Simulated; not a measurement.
# Magnetic orders of EuO

EuO, cubic, space group Fm3̄m (No. 225), with a = 5.144 Å. Several collinear patterns were run to self-consistency, and a Heisenberg model was made from the exchange couplings of one of them. Level: PBEsol+U, with U = 6 eV on Eu f.

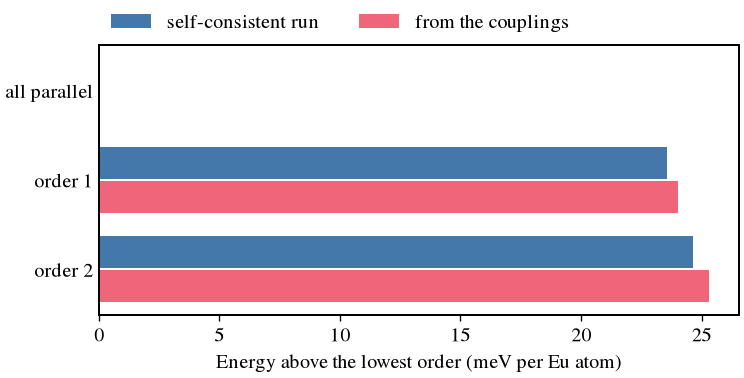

The table tells how many Eu neighbours at a given distance are antiparallel, for the strongest couplings that tell these orders apart (J in meV). Turning one neighbour from parallel to antiparallel adds 2J to the energy per atom. Other couplings, not listed, change the energies by up to 1.14 meV.

| order | of 12 at 3.64 Å (J = 1.51) | of 6 at 5.14 Å (J = 0.42) | self-consistent (meV) | from couplings (meV) |
| --- | --- | --- | --- | --- |
| all parallel | 0 | 0 | 0.00 | 0.00 |
| order 1 | 6 | 6 | 23.6 | 24.0 |
| order 2 | 8 | 0 | 24.7 | 25.3 |

Of the three collinear orders, the one with all moments parallel is lowest. Order 2 costs the most, 24.7 meV. Other patterns weren't tried. The couplings were taken from small rotations of the moments in the lowest state alone, yet they place the other orders to within 0.63 meV. The measured Curie temperature is about 69 K (arXiv:1611.07465).

Unless a measurement is named, the values are calculated.

What the underlying runs cost (PBEsol+U, spin-polarised, EuO, cutoff 420 eV), all on 4 threads of Intel Xeon 6975P-C (Granite Rapids), shared host:

| run | atoms | k-mesh | wall time |
| --- | --- | --- | --- |
| SCF | 2 | 10×10×10 | 2.1 s |
| SCF | 4 | 10×5×10 | 2.8 s |
| SCF | 4 | 10×10×5 | 2.3 s |
| SCF, exchange couplings and bands, from a saved state | 2 | 10×10×10 | 23 s |

Each time is that of one step. Some steps read the files of earlier runs, which need not all be listed here.
